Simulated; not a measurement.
# P on the Pt site in Rb₂PtF₆: how the atoms around it move

P on the Pt site in Rb₂PtF₆, a crystal with space group P3̄m1: neutral, in a supercell of 54 atoms whose total spin moment was set to 1 μB. The atoms were relaxed with PBEsol.

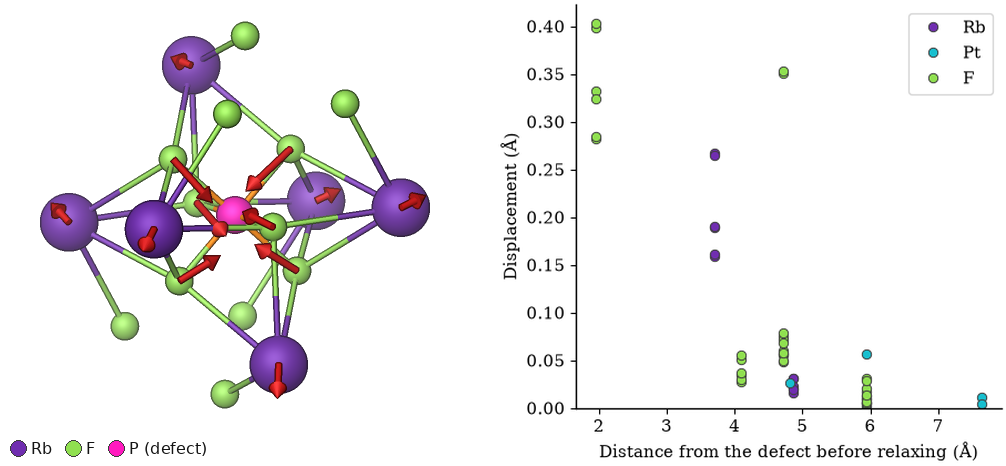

Left: the surroundings of the defect before relaxing, with arrows 4 times as long as the displacements. Right: how far each other atom moves.

The nearest neighbours of the P atom are six F. Their distance from it shrinks from 1.95 to 1.63 Å on average. The largest displacement of another atom is 0.40 Å; beyond 4.8 Å, half the shortest distance between a defect and its periodic image, no atom moves by more than 0.06 Å.

Measured cost: 16 min on 4 threads of Arm Neoverse V1, shared host (relaxation of atoms, PBEsol, spin-polarised, Rb12PPt5F36, 54 atoms, k-mesh 1×1×1, cutoff 420 eV).
